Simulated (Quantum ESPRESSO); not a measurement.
# How AgBr (Fm-3m) screens a charge (Quantum ESPRESSO)

Aim: the relaxed cell of AgBr (Fm-3m) and its electronic and static dielectric tensors, which screen a charged defect from its periodic copies.

Calculated with Quantum ESPRESSO 7.5; Quantum ESPRESSO plane-wave DFT, PBEsol, GBRV 1.5 PBEsol potentials.

### Step 1. Set-up

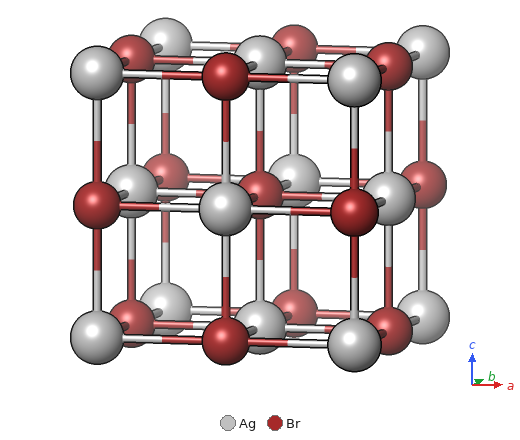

The starting structure, seen slightly off an axis (silver light grey, bromine red). This picture shows the conventional cell, with its axes. Some periodic images of atoms are drawn too.

### Step 2. Relaxing cell and atoms

Linear response needs a structure at rest, so cell and atoms are relaxed first, and a last SCF run takes the basis of the final cell.

pw.in reads:

```
&CONTROL
  calculation = 'vc-relax'
  prefix = 'pwscf'
  outdir = './tmp'
  pseudo_dir = './pseudo'
  tprnfor = .true.
  tstress = .true.
  disk_io = 'low'
  nstep = 70
  forc_conv_thr = 0.00019
  etot_conv_thr = 0.0001
/
&SYSTEM
  ibrav = 0
  nat = 2
  ntyp = 2
  ecutwfc = 40
  ecutrho = 324
  nbnd = 17
  occupations = 'fixed'
/
&ELECTRONS
  conv_thr = 2d-09
  electron_maxstep = 100
  mixing_beta = 0.5
/
&IONS
  ion_dynamics = 'bfgs'
/
&CELL
  press_conv_thr = 0.3
/
ATOMIC_SPECIES
Ag   107.8682 ag_pbesol_v1.4.uspp.F.UPF
Br    79.9040 br_pbesol_v1.4.uspp.F.UPF
CELL_PARAMETERS angstrom
   0.0000000000    2.8921695000    2.8921695000
   2.8921695000    0.0000000000    2.8921695000
   2.8921695000    2.8921695000    0.0000000000
ATOMIC_POSITIONS crystal
Ag     0.0000000000    0.0000000000    0.0000000000
Br     0.5000000000    0.5000000000    0.5000000000
K_POINTS automatic
8 8 8 0 0 0
```

Command:

```bash
$ OMP_NUM_THREADS=1 mpirun -n 4 pw.x -nk 4 -in pw.in > pw.out
```

The log of the run:

```text
[shortened: banners, details of potentials and solvers, and blank lines are left out]
     Message from routine setup:
     using ibrav=0 with symmetry is DISCOURAGED, use correct ibrav instead
     K-points division:     npool     =       4
     G-vector sticks info
     bravais-lattice index     =            0
     lattice parameter (alat)  =       7.7293  a.u.
     unit-cell volume          =     326.5110 (a.u.)^3
     number of atoms/cell      =            2
     number of atomic types    =            2
     number of electrons       =        26.00
     number of Kohn-Sham states=           17
     kinetic-energy cutoff     =      40.0000  Ry
     charge density cutoff     =     324.0000  Ry
     scf convergence threshold =      2.0E-09
     mixing beta               =       0.5000
     number of iterations used =            8  plain     mixing
     energy convergence thresh.=      1.0E-04
     force convergence thresh. =      1.9E-04
     press convergence thresh. =      3.0E-01
     Exchange-correlation= SLA  PW   PSX  PSC
                           (   1   4  10   8   0   0   0)
     nstep                     =           70
     crystal axes: (cart. coord. in units of alat)
               a(1) = (   0.000000   0.707107   0.707107 )
               a(2) = (   0.707107   0.000000   0.707107 )
               a(3) = (   0.707107   0.707107   0.000000 )
     PseudoPot. # 1 for Ag read from file:
     ag_pbesol_v1.4.uspp.F.UPF
     Pseudo is Ultrasoft + core correction, Zval = 19.0
[...]
PseudoPot. # 2 for Br read from file:
     br_pbesol_v1.4.uspp.F.UPF
     Pseudo is Ultrasoft + core correction, Zval =  7.0
[...]
atomic species   valence    mass     pseudopotential
     Ag               19.00   107.86820     Ag( 1.00)
     Br                7.00    79.90400     Br( 1.00)
     48 Sym. Ops., with inversion, found
     site n.     atom                  positions (alat units)
         1        Ag     tau(   1) = (   0.0000000   0.0000000   0.0000000  )
         2        Br     tau(   2) = (   0.7071068   0.7071068   0.7071068  )
     number of k points=    29
                       cart. coord. in units 2pi/alat
        k(    1) = (   0.0000000   0.0000000   0.0000000), wk =   0.0039062
        k(    2) = (   0.0883883   0.0883883  -0.0883883), wk =   0.0312500
[...]
Dense  grid:    32311 G-vectors     FFT dimensions: (  45,  45,  45)
     Smooth grid:    11191 G-vectors     FFT dimensions: (  32,  32,  32)
     Check: negative core charge=   -0.000002
     starting charge      25.4999, renormalised to      26.0000
     Self-consistent Calculation
     iteration #  1     ecut=    40.00 Ry     beta= 0.50
     total energy              =    -335.79167329 Ry
     estimated scf accuracy    <       0.71617511 Ry
     iteration #  2     ecut=    40.00 Ry     beta= 0.50
[...]
total energy              =    -336.09873263 Ry
     estimated scf accuracy    <          5.1E-09 Ry
     iteration #  9     ecut=    40.00 Ry     beta= 0.50
[...]
k = 0.0000 0.0000 0.0000 (  1411 PWs)   bands (ev):
   -82.3001 -45.8401 -45.8401 -45.8401  -7.2689   4.9782   4.9782   4.9799
     4.9799   4.9799   5.8366   5.8366   5.8366   8.2100  17.5321  17.5321
[...]
k = 0.0884 0.0884-0.0884 (  1411 PWs)   bands (ev):
   -82.3001 -45.8403 -45.8401 -45.8401  -7.2110   4.5941   4.5941   4.6318
     5.0215   5.0215   5.4733   6.2867   6.2867   9.0677  16.1714  17.1481
[...]
[... the bands of further k-points are left out ...]
     highest occupied, lowest unoccupied level (ev):     7.7016    8.2100
!    total energy              =    -336.09873264 Ry
     estimated scf accuracy    <          2.9E-11 Ry
[...]
convergence has been achieved in   9 iterations
     Forces acting on atoms (cartesian axes, Ry/au):
[...]
enthalpy           new  =    -336.0987326354 Ry
     new trust radius        =       0.0193518145 bohr
[...]
new unit-cell volume =    321.29384 a.u.^3 (    47.61084 Ang^3 )
[...]
CELL_PARAMETERS (angstrom)
  -0.000000000   2.876682528   2.876682528
   2.876682528  -0.000000000   2.876682528
[...]
ATOMIC_POSITIONS (crystal)
Ag               0.0000000000       -0.0000000000       -0.0000000000
Br               0.5000000000        0.5000000000        0.5000000000
[...]
Self-consistent Calculation
[...]
k = 0.0000 0.0000 0.0000 (  1411 PWs)   bands (ev):
[...]
k = 0.0896 0.0896-0.0896 (  1411 PWs)   bands (ev):
[...]
[... the bands of further k-points are left out ...]
     highest occupied, lowest unoccupied level (ev):     8.3815    8.8797
!    total energy              =    -336.10079954 Ry
[...]
convergence has been achieved in   7 iterations
     Forces acting on atoms (cartesian axes, Ry/au):
[...]
Total force =     0.000000     Total SCF correction =     0.000000
          total   stress  (Ry/bohr**3)                   (kbar)     P=      -14.60
[...]
number of scf cycles    =   3
     number of bfgs steps    =   2
     enthalpy           old  =    -336.0997431981 Ry
     enthalpy           new  =    -336.1007995422 Ry
     CASE: enthalpy          _new < enthalpy          _old
     new trust radius        =       0.0370964397 bohr
[...]
new unit-cell volume =    303.82207 a.u.^3 (    45.02179 Ang^3 )
[...]
CELL_PARAMETERS (angstrom)
[...]
ATOMIC_POSITIONS (crystal)
[...]
Self-consistent Calculation
[...]
k = 0.0000 0.0000 0.0000 (  1411 PWs)   bands (ev):
[...]
k = 0.0904 0.0904-0.0904 (  1411 PWs)   bands (ev):
[...]
[... the bands of further k-points are left out ...]
     highest occupied, lowest unoccupied level (ev):     8.8678    9.3638
!    total energy              =    -336.10124487 Ry
[...]
convergence has been achieved in   5 iterations
     Forces acting on atoms (cartesian axes, Ry/au):
[...]
Total force =     0.000000     Total SCF correction =     0.000000
          total   stress  (Ry/bohr**3)                   (kbar)     P=       -0.12
[...]
bfgs converged in   5 scf cycles and   4 bfgs steps
[...]
End of BFGS Geometry Optimization
     Final enthalpy           =    -336.1012448685 Ry
[...]
new unit-cell volume =    304.95707 a.u.^3 (    45.18998 Ang^3 )
[...]
CELL_PARAMETERS (angstrom)
[...]
ATOMIC_POSITIONS (crystal)
[...]
Self-consistent Calculation
[...]
c_bands:  2 eigenvalues not converged
     c_bands:  1 eigenvalues not converged
     c_bands:  2 eigenvalues not converged
[...]
End of self-consistent calculation
          k = 0.0000 0.0000 0.0000 (  1291 PWs)   bands (ev):
   -81.3788 -44.9205 -44.9205 -44.9205  -6.5560   5.8399   5.8399   5.8399
     5.8401   5.8401   6.7539   6.7539   6.7539   9.3643  18.6824  18.6824
    18.6824
          k = 0.0904 0.0904-0.0904 (  1309 PWs)   bands (ev):
   -81.3788 -44.9209 -44.9208 -44.9208  -6.4860   5.4075   5.4075   5.4395
     5.8891   5.8891   6.3880   7.2642   7.2642  10.2709  17.2820  18.3305
    18.3305
     [... the bands of further k-points are left out ...]
     highest occupied, lowest unoccupied level (ev):     8.8677    9.3643
!    total energy              =    -336.10024055 Ry
[...]
The total energy is the sum of the following terms:
     one-electron contribution =    -187.74658793 Ry
     hartree contribution      =     103.14238385 Ry
     xc contribution           =     -48.43531367 Ry
     ewald contribution        =    -203.06072280 Ry
     convergence has been achieved in  11 iterations
     Forces acting on atoms (cartesian axes, Ry/au):
     atom    1 type  1   force =     0.00000000    0.00000000    0.00000000
     atom    2 type  2   force =    -0.00000000    0.00000000   -0.00000000
     Total force =     0.000000     Total SCF correction =     0.000000
          total   stress  (Ry/bohr**3)                   (kbar)     P=       -0.08
  -0.00000052   0.00000000   0.00000000           -0.08        0.00        0.00
   0.00000000  -0.00000052   0.00000000            0.00       -0.08        0.00
[...]
JOB DONE.
```

Elapsed: 24 s, on 4 MPI ranks of Arm Neoverse V1, shared host; peak memory 0.35 GiB.

The volume goes from 48.38 to 45.19 Å³, a change of -6.6 %.

### Step 3. Response to a field and to displacements

After an SCF run on the relaxed cell, ph.x solves the response to a uniform field (electronic tensor, Born charges) and to each displacement at the zone centre; dynmat.x imposes the sum rule and adds the polar modes' share, which gives the static tensor.

pw.in reads:

```
&CONTROL
  calculation = 'scf'
  prefix = 'pwscf'
  outdir = './tmp'
  pseudo_dir = './pseudo'
  tprnfor = .true.
  disk_io = 'low'
/
&SYSTEM
  ibrav = 0
  nat = 2
  ntyp = 2
  ecutwfc = 40
  ecutrho = 324
  nbnd = 17
  occupations = 'fixed'
/
&ELECTRONS
  conv_thr = 2d-09
  electron_maxstep = 100
  mixing_beta = 0.5
/
ATOMIC_SPECIES
Ag   107.8682 ag_pbesol_v1.4.uspp.F.UPF
Br    79.9040 br_pbesol_v1.4.uspp.F.UPF
CELL_PARAMETERS angstrom
   0.0000000000    2.8270752719    2.8270752719
   2.8270752719    0.0000000000    2.8270752719
   2.8270752719    2.8270752719    0.0000000000
ATOMIC_POSITIONS crystal
Ag     0.0000000000    0.0000000000    0.0000000000
Br     0.5000000000    0.5000000000    0.5000000000
K_POINTS automatic
8 8 8 0 0 0
```

ph.in reads:

```
dielectric tensors
&INPUTPH
  prefix = 'pwscf'
  outdir = './tmp'
  tr2_ph = 1d-15
  epsil = .true.
  trans = .true.
  fildyn = 'dyn'
  alpha_mix(1) = 0.5
/
0.0 0.0 0.0
```

dynmat.in reads:

```
&INPUT
  fildyn = 'dyn'
  asr = 'crystal'
  lperm = .true.
/
```

Command:

```bash
$ OMP_NUM_THREADS=1 mpirun -n 4 pw.x -nk 4 -in pw.in > pw.out
$ OMP_NUM_THREADS=1 mpirun -n 4 ph.x -nk 4 -in ph.in > ph.out
$ OMP_NUM_THREADS=1 dynmat.x -in dynmat.in > dynmat.out
```

The log of the run:

```text
[shortened: banners, details of potentials and solvers, and blank lines are left out]
[banner, memory and clock lines left out]
     ./tmp/pwscf.save/
     IMPORTANT: XC functional enforced from input :
     Exchange-correlation= PBESOL
                           (   1   4  10   8   0   0   0)
     Any further DFT definition will be discarded
     Please, verify this is what you really want
     G-vector sticks info
     Check: negative core charge=   -0.000002
     Number and degeneracy of irreps per q-point
       N         xq(1)         xq(2)         xq(3)   N irreps
       1   0.000000000   0.000000000   0.000000000       2
        3   3
     Calculation of q =    0.0000000   0.0000000   0.0000000
     dielectric tensors
     bravais-lattice index     =            0
     lattice parameter (alat)  =       7.5553  a.u.
     unit-cell volume          =     304.9571 (a.u.)^3
     number of atoms/cell      =            2
     number of atomic types    =            2
     kinetic-energy cut-off    =      40.0000  Ry
     charge density cut-off    =     324.0000  Ry
     convergence threshold     =      1.0E-15
     beta                      =       0.5000
     number of iterations used =            4
     Exchange-correlation= PBESOL
                           (   1   4  10   8   0   0   0)
     crystal axes: (cart. coord. in units of alat)
               a(1) = (  0.0000  0.7071  0.7071 )
               a(2) = (  0.7071  0.0000  0.7071 )
               a(3) = (  0.7071  0.7071  0.0000 )
     Atoms inside the unit cell:
     site n.  atom      mass           positions (alat units)
        1  Ag    107.8682   tau(    1) = (    0.00000    0.00000    0.00000  )
        2  Br     79.9040   tau(    2) = (    0.70711    0.70711    0.70711  )
     Computing dynamical matrix for
                    q = (   0.0000000   0.0000000   0.0000000 )
     49 Sym.Ops. (with q -> -q+G )
     G cutoff =  468.4764  (  30155 G-vectors)     FFT grid: ( 45, 45, 45)
     G cutoff =  231.3464  (  10417 G-vectors)  smooth grid: ( 32, 32, 32)
     number of k points=    29
                       cart. coord. in units 2pi/alat
        k(    1) = (   0.0000000   0.0000000   0.0000000), wk =   0.0039062
        k(    2) = (   0.0883883   0.0883883  -0.0883883), wk =   0.0312500
[...]
PseudoPot. # 1 for Ag read from file:
     ag_pbesol_v1.4.uspp.F.UPF
     Pseudo is Ultrasoft + core correction, Zval = 19.0
[...]
PseudoPot. # 2 for Br read from file:
     br_pbesol_v1.4.uspp.F.UPF
     Pseudo is Ultrasoft + core correction, Zval =  7.0
[...]
Mode symmetry, O_h (m-3m)  point group:
     Electric field:
     Dielectric constant
     Born effective charges as d Force / d E
     Atomic displacements:
     There are    2 irreducible representations
     Representation     1      3 modes -  To be done
     Representation     2      3 modes -  To be done
     Alpha used in Ewald sum =   2.8000
     Electric Fields Calculation
      thresh= 1.000E-02 alpha_mix =  0.500 |ddv_scf|^2 =  7.450E-08
      thresh= 2.729E-05 alpha_mix =  0.500 |ddv_scf|^2 =  2.825E-09
      thresh= 5.315E-06 alpha_mix =  0.500 |ddv_scf|^2 =  2.916E-10
      thresh= 1.708E-06 alpha_mix =  0.500 |ddv_scf|^2 =  2.326E-11
      thresh= 4.823E-07 alpha_mix =  0.500 |ddv_scf|^2 =  2.520E-13
      thresh= 5.020E-08 alpha_mix =  0.500 |ddv_scf|^2 =  3.910E-15
      thresh= 6.253E-09 alpha_mix =  0.500 |ddv_scf|^2 =  4.587E-16
     End of electric fields calculation
          Dielectric constant in cartesian axis
          (       6.594633488       0.000000000       0.000000000 )
          (       0.000000000       6.594633488       0.000000000 )
          (       0.000000000       0.000000000       6.594633488 )
          Effective charges (d Force / dE) in cartesian axis without acoustic sum rule applied (asr)
           atom    1  Ag    Mean Z*:        1.50106
      Ex  (        1.50106        0.00000        0.00000 )
      Ey  (        0.00000        1.50106        0.00000 )
      Ez  (        0.00000        0.00000        1.50106 )
           atom    2  Br    Mean Z*:       -1.50983
      Ex  (       -1.50983       -0.00000       -0.00000 )
      Ey  (       -0.00000       -1.50983       -0.00000 )
      Ez  (       -0.00000       -0.00000       -1.50983 )
          Effective charges Sum: Mean:       -0.00877
             -0.00877        0.00000        0.00000
              0.00000       -0.00877        0.00000
[...]
Effective charges (d Force / dE) in cartesian axis with asr applied:
           atom    1  Ag    Mean Z*:        1.50544
      E*x (        1.50544        0.00000        0.00000 )
      E*y (        0.00000        1.50544        0.00000 )
      E*z (        0.00000        0.00000        1.50544 )
           atom    2  Br    Mean Z*:       -1.50544
      E*x (       -1.50544       -0.00000       -0.00000 )
      E*y (       -0.00000       -1.50544       -0.00000 )
      E*z (       -0.00000       -0.00000       -1.50544 )
     Representation #   1 modes #   1   2   3
     Self-consistent Calculation
[...]
Self-consistent Calculation
      thresh= 1.000E-02 alpha_mix =  0.500 |ddv_scf|^2 =  4.845E-06
      thresh= 2.201E-04 alpha_mix =  0.500 |ddv_scf|^2 =  7.966E-08
      thresh= 2.822E-05 alpha_mix =  0.500 |ddv_scf|^2 =  1.937E-09
      thresh= 4.401E-06 alpha_mix =  0.500 |ddv_scf|^2 =  9.137E-11
      thresh= 9.559E-07 alpha_mix =  0.500 |ddv_scf|^2 =  6.149E-13
      thresh= 7.842E-08 alpha_mix =  0.500 |ddv_scf|^2 =  7.744E-15
      thresh= 8.800E-09 alpha_mix =  0.500 |ddv_scf|^2 =  1.200E-15
      thresh= 3.463E-09 alpha_mix =  0.500 |ddv_scf|^2 =  2.539E-18
     End of self-consistent calculation
     Convergence has been achieved
     Number of q in the star =    1
     List of q in the star:
          1   0.000000000   0.000000000   0.000000000
          Dielectric constant in cartesian axis
          (       6.594633488       0.000000000       0.000000000 )
          (       0.000000000       6.594633488       0.000000000 )
          (       0.000000000       0.000000000       6.594633488 )
          Effective charges (d Force / dE) in cartesian axis without acoustic sum rule applied (asr)
           atom    1  Ag    Mean Z*:        1.50106
      Ex  (        1.50106        0.00000        0.00000 )
      Ey  (        0.00000        1.50106        0.00000 )
      Ez  (        0.00000        0.00000        1.50106 )
           atom    2  Br    Mean Z*:       -1.50983
      Ex  (       -1.50983       -0.00000       -0.00000 )
      Ey  (       -0.00000       -1.50983       -0.00000 )
      Ez  (       -0.00000       -0.00000       -1.50983 )
          Effective charges Sum: Mean:       -0.00877
             -0.00877        0.00000        0.00000
              0.00000       -0.00877        0.00000
[...]
Effective charges (d Force / dE) in cartesian axis with asr applied:
           atom    1  Ag    Mean Z*:        1.50544
      E*x (        1.50544        0.00000        0.00000 )
      E*y (        0.00000        1.50544        0.00000 )
      E*z (        0.00000        0.00000        1.50544 )
           atom    2  Br    Mean Z*:       -1.50544
      E*x (       -1.50544       -0.00000       -0.00000 )
      E*y (       -0.00000       -1.50544       -0.00000 )
      E*z (       -0.00000       -0.00000       -1.50544 )
     Diagonalizing the dynamical matrix
     q = (    0.000000000   0.000000000   0.000000000 )
 **************************************************************************
     freq (    1) =      -0.263683 [THz] =      -8.795521 [cm-1]
     freq (    2) =      -0.263683 [THz] =      -8.795521 [cm-1]
     freq (    3) =      -0.263683 [THz] =      -8.795521 [cm-1]
     freq (    4) =       2.762083 [THz] =      92.133170 [cm-1]
     freq (    5) =       2.762083 [THz] =      92.133170 [cm-1]
     freq (    6) =       2.762083 [THz] =      92.133170 [cm-1]
 **************************************************************************
     Mode symmetry, O_h (m-3m)  point group:
     freq (   1-   3) =         -8.8  [cm-1]   --> T_1u G_15  G_4- I
     freq (   4-   6) =         92.1  [cm-1]   --> T_1u G_15  G_4- I
     INITIALIZATION:
     DIELECTRIC CONSTANT AND EFFECTIVE CHARGES:
     DYNAMICAL MATRIX:
      Additional routines
```

Elapsed: 96 s, on 4 MPI ranks; peak memory 0.45 GiB.

dynmat.x ends with

```
# mode   [cm-1]    [THz]      IR
    1     -0.00   -0.0000    0.0000
    2      0.00    0.0000    0.0000
    3      0.00    0.0000    0.0000
    4     92.11    2.7615    1.1391
    5     92.11    2.7615    1.1391
    6     92.11    2.7615    1.1391

Electronic dielectric permittivity tensor (relative, adimensional)
         6.594633    0.000000    0.000000
         0.000000    6.594633    0.000000
         0.000000    0.000000    6.594633

 ... with zone-center polar mode contributions
        12.930802   -0.000000    0.000000
         0.000000   12.930802   -0.000000
         0.000000   -0.000000   12.930802
```

Electronic dielectric tensor:

```
6.59 0.00 0.00
0.00 6.59 0.00
0.00 0.00 6.59
```

Static dielectric tensor:

```
12.93  0.00  0.00
 0.00 12.93  0.00
 0.00  0.00 12.93
```

Optical modes at the zone centre without the long-range field (cm⁻¹): 92, 92, 92.

### Step 4. Outcome

| Property | Result |
| --- | --- |
| electronic dielectric constant, mean | 6.59 |
| static dielectric constant, mean | 12.93 |
| lowest optical mode | 92 cm⁻¹ |
| highest optical mode without the long-range field | 92 cm⁻¹ |

The electrons alone screen by 6.59 on average and the ions raise this to 12.93, so the ions give 49 % of the static constant. All optical modes are real, so the cell is stable against zone-centre distortions; other wavevectors weren't tested. A semilocal functional tends to give too large an electronic constant, the mesh wasn't converged for it, and all is harmonic and at 0 K.

[Logs are printed without paths, hosts, clocks, repeated set-up lines and the standing remarks that a program may print on its own settings, such as how far it seeks lower states.]

[Hosts, paths, dates, database ids (printed as entryN), source tags and the programs' standing remarks are cut or masked in the printed files.]
